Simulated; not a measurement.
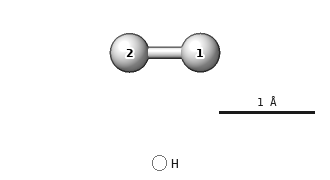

Figure 1. The starting structure (ball-and-stick view, seen on its broad side; atoms are numbered from 1 in the order of the input). Bond lengths as drawn: H–H 0.75 Å.

H$_{2}$: geometry relaxation

System: H$_{2}$.
Method: RKS PBE0-D4/def2-TZVP.

Figures and captions count atoms from 1; the log counts them from 0 in places.

### Input file
```yaml
crystal:
  periodic: [false, false, false]
  atoms:
    - {symbol: H, position_ang: [-1.625901, -0.880292, -1.719473]}
    - {symbol: H, position_ang: [-1.157230, -1.452416, -1.820374]}
basis:
  gaussian: {orbitals: def2-TZVP}
hamiltonian: {xc: pbe0, dispersion: d4}
relax: {f_tol: 0.005, max_steps: 200}
```

Hardware: 4 threads of Arm Neoverse V1, 23 GiB of memory available, shared host.

Command:
```bash
dft run in.yaml --threads 4 --pin off --events-out ev --progress --plain --max-ram 9574MiB
```

### Log
```
Functional definition: PBE0
  name "PBE0"
  cite "Adamo & Barone, J. Chem. Phys. 110, 6158 (1999) doi:10.1063/1.478522"
  cite "Perdew, Burke & Ernzerhof, Phys. Rev. Lett. 77, 3865 (1996) doi:10.1103/PhysRevLett.77.3865"
  parent pbe
  parameter a = 0.25
  parameter kappa = 0.804
  parameter beta = 0.06672455060314922
  exchange = (1 - a)*pbe_x(kappa = kappa, mu = beta*pi^2/3) + a*exact_x
  correlation = pbe_c(beta = beta)
88 factors; their error is unknown
mean field evaluation 1: about -31.7044 eV, gradient 5.1e0 eV
mean field evaluation 2: about -31.7888 eV, gradient 7.4e-1 eV
mean field evaluation 4: about -31.7886 eV, gradient 6.0e-2 eV
mean field evaluation 8: about -31.7887 eV, gradient 1.7e-5 eV
mean field -31.78865087 eV, -1.1682113724 hartree, gradient 1.7e-5 eV, S^2 0.000000; 0 other end points of the search recorded, 0 dependent functions left out
the calculation of the forces begins
reference -31.78866674 eV, -1.1682119554 hartree; 1, 1 occupied and 11, 11 virtual orbitals, 88 factors
relax step   1: F+E_penalty+E_count = -31.79025752 eV  Δ(F+E_penalty+E_count) = +0.000e0 eV  max|allowed force component| = 8.694e-3 eV/Å  Δτ_max = 0.0000 Å  (15 SCF iters, accepted)
these checks for a lower state are left out or cut short: starts, cluster_reference, orbital_swaps, neighbouring_geometries, increment
88 factors; their error is unknown
mean field -31.78865276 eV, -1.1682114416 hartree, gradient 1.3e-5 eV, S^2 0.000000; 0 other end points of the search recorded, 0 dependent functions left out
the calculation of the forces begins
reference -31.78866862 eV, -1.1682120246 hartree; 1, 1 occupied and 11, 11 virtual orbitals, 88 factors
relax step   2: F+E_penalty+E_count = -31.79025930 eV  Δ(F+E_penalty+E_count) = -1.782e-6 eV  max|allowed force component| = 2.252e-4 eV/Å  Δτ_max = 0.0002 Å  (11 SCF iters, accepted)
88 factors; their error is unknown
mean field evaluation 16: about -31.7887 eV, gradient 1.3e-5 eV
mean field -31.78865275 eV, -1.1682114416 hartree, gradient 1.3e-5 eV, S^2 0.000000; 1 other end points of the search recorded, 0 dependent functions left out
the calculation of the forces begins
reference -31.78866862 eV, -1.1682120246 hartree; 1, 1 occupied and 11, 11 virtual orbitals, 88 factors
Total energy: -31.79027516 eV, -1.1682710639 hartree
Atom 0 at    -1.625805    -0.880409    -1.719494 Å, force     0.000185    -0.000226    -0.000040 eV/Å
Atom 1 at    -1.157326    -1.452299    -1.820353 Å, force    -0.000185     0.000226     0.000040 eV/Å
Dipole moment:    -0.000000     0.000000     0.000000 e Å
```

### Trajectory as extended XYZ (Å, eV, eV/Å), 2 frames, from step=1 to step=2
```
2
Properties=species:S:1:pos:R:3:forces:R:3 step=1 energy=-31.79026
H    -1.6259   -0.8803   -1.7195    0.0071  -0.0087  -0.0015
H    -1.1572   -1.4524   -1.8204   -0.0071   0.0087   0.0015
2
Properties=species:S:1:pos:R:3:forces:R:3 step=2 energy=-31.79026
H    -1.6258   -0.8804   -1.7195    0.0002  -0.0002   0.0000
H    -1.1573   -1.4523   -1.8204   -0.0002   0.0002   0.0000
```

### Key numbers

```csv
quantity,value
outcome,converged
total energy,−31.7903 eV
mean-field energy,−31.7887 eV
dispersion energy,−0.0016 eV
SCF solution under orbital rotations,stable
largest force (length of the vector) at the end,under 0.001 eV/Å
dipole moment,0.00 D
peak memory,0.42 GiB
```

Timing: the PBE0-D4/def2-TZVP relaxation behind this (2 atoms in its input) took 0.15 s on 4 threads of Arm Neoverse V1. The machine was shared, and the program was a development build.
